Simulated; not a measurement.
## HfN: pressure against volume, fitted and tested on a withheld row

The database entry behind the starting cell differs from later determinations by our own check (about 0.3 % short), so it need not match the best structure at ambient conditions.

System: HfN, 1 Hf and 1 N in the cell, space group Fm-3m. From the study “HfN (Fm-3m): a volume series of phonon spectra”.

Method: DFT PBEsol, scalar-relativistic, plane waves, PAW; PAW set soft_1. Settings shared by all rows: cutoff 420 eV, 16×16×16 k-mesh, Methfessel-Paxton occupations, smearing width 0.2 eV, search for lower states off, PAW set soft 1. This run has no spin polarisation although its electron count is odd. The cell has an odd number of electrons and the run has no spin polarisation, so it is forced to be a metal; the real compound may order or distort.

Each row is one run; the cell is scaled evenly and the fractional positions agree within 0.0002.

The table, with one value held back (times on 8 threads of Arm Neoverse V1, shared host):

```csv
volume (Å³/atom),pressure (GPa),time
11.061,9.24,1.1 s
11.232,4.44,0.88 s
11.574,-4.10,1.8 s
11.745,?,0.9 s
11.973,-12.50,0.92 s
```

Q: Fit the rows given and predict the pressure at volume = 11.745 Å³/atom.

**Law.** The bulk modulus is B = −dP/d ln V, and it changes with volume, so the pressure is fitted as a parabola in u = ln(V/11.574). In symbols, P = c0 + c1 u + c2 u², with pressure in GPa.

**Fit.** Least squares on 4 rows gives c0 = -4.106, c1 = -267.573 and c2 = 588.885.

```csv
volume (Å³/atom),u,computed,fit,computed − fit
11.061,-0.045336,9.24,9.235,0.005
11.232,-0.029994,4.44,4.449,-0.009
11.574,0,-4.10,-4.106,0.006
11.973,0.033893,-12.50,-12.498,-0.002
```

At V = 11.574, where u = 0, the slope gives B = −dP/d ln V = 268 GPa. The fit crosses zero pressure at u = -0.0149, V = 11.4 Å³/atom.

**Prediction.** At volume = 11.745 Å³/atom, u = 0.014666, so the law predicts -7.904 GPa. The computed value is -7.89 GPa, 0.014 above the prediction (0.2 % of it). The row lies between fitted rows, so this is an interpolation.

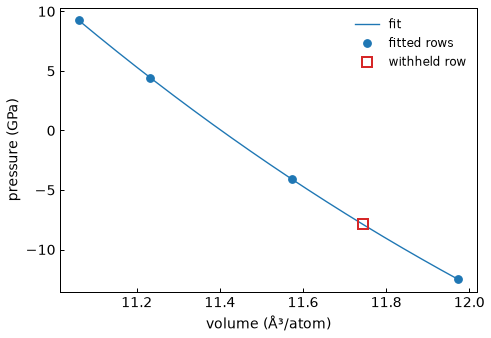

The rows, the fitted law and the withheld row.

[Logs are printed without paths, hosts, clocks, repeated set-up lines and the standing remarks that a program may print on its own settings, such as how far it seeks lower states.]

[Hosts, paths, dates, database ids (printed as entryN), source tags and the programs' standing remarks are cut or masked in the printed files.]

[A step with changed settings may run another functional than the one named; its input shows which.]
